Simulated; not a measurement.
SiC

The calculation's input:

```
crystal:
  lattice:
    - [3.076, 0.0, 0.0]
    - [-1.538, 2.663894142, 0.0]
    - [0.0, 0.0, 5.048]
  atoms:
    - { symbol: Si, position: [0.6666666667, 0.3333333333, 0.5] }
    - { symbol: Si, position: [0.3333333333, 0.6666666667, 0.0] }
    - { symbol: C, position: [0.6666666667, 0.3333333333, 0.885] }
    - { symbol: C, position: [0.3333333333, 0.6666666667, 0.385] }
hamiltonian:
  xc: pbe
  pseudopotentials: { kind: paw }
kpoints:
  mp_grid: { grid: [10, 10, 5] }
scf:
  occupations: { method: gaussian, width: 0.025 }
output:
  forces: true
  stress: true
  eigenvalues: true
  write_density: true
  write_potential: true
  elf: true
  volumetric_format: npy
```

Command:

```sh
dft run input.yaml --threads 2 --pin off --max-ram 5632MiB --backend cpu --events-out ev --progress --plain --runs-dir out
```

Below, planes, directions and counts refer to the conventional cell (a = 3.08 Å, b = 3.08 Å, c = 5.05 Å, α = 90.00°, β = 90.00°, γ = 120.00°).

Space group P6₃mc; not relaxed (largest force 0.8 eV/Å); computed pressure about 4 GPa in this cell.

Method: Kohn-Sham DFT of a periodic cell, PBE, built-in PAW.

Core electrons are frozen (PAW), and the valence fields are smoothed inside the atomic spheres.

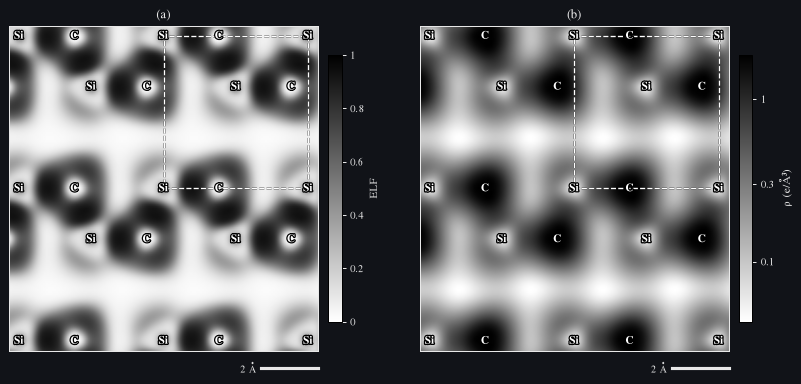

Figure 1. (a) electron localisation function; (b) valence charge density (pseudo) on the (110) plane of the conventional cell.

### Interpret the plot.

- The section cuts through Si and C sites.
- Si–C (1.87 Å): the density is about 0.91 e/Å³ at the midpoint; the ELF peaks at about 0.95 between the atoms, as expected for a covalent bond.
- Si–C (1.94 Å): the density is about 0.81 e/Å³ at the midpoint; the ELF peaks at about 0.95 between the atoms: a covalent bond.
- Between the atoms the lowest density in this plane is 0.04 e/Å³.

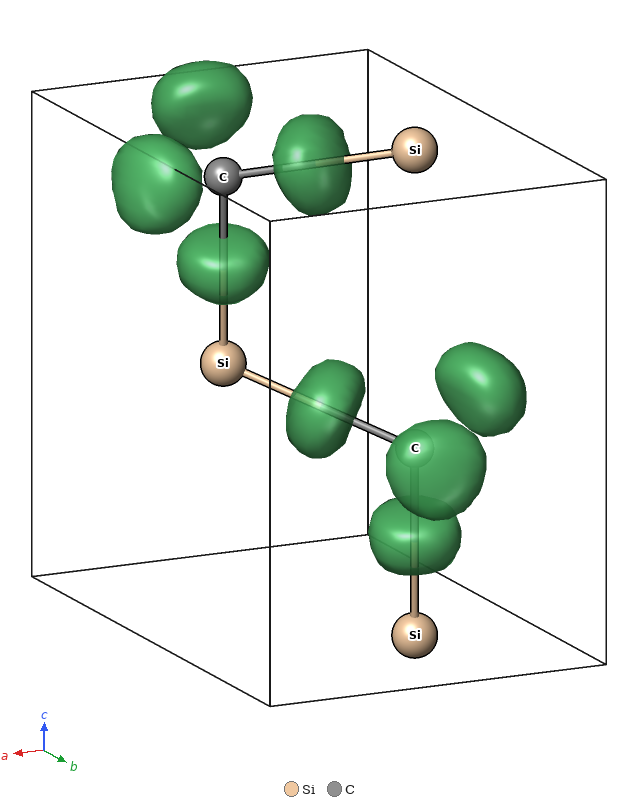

Figure 2. Isosurface of the ELF at 0.85 (green), seen at an oblique angle. Core shells and regions of very low density are left out. Sticks mark near contacts.

### Where are the electrons localised?

The surface consists of eight regions between bonded C–Si atoms (shared pairs), counted in one cell of 4 atoms. Regions shared between cells count once.

### Does the calculation make it a metal, or give it a gap?

It is gapped, with a Kohn–Sham gap of 2.5 eV on the k-point mesh (the band edges may lie off the mesh, which would make the gap smaller).

Cost: the PBE single point behind this (4 atoms in its input) took 2.9 s of wall time on 2 threads of Intel Xeon at 2.5 GHz (Skylake/Cascade Lake), with a peak memory of 0.34 GiB. The host was shared with other jobs. The program was a development build.
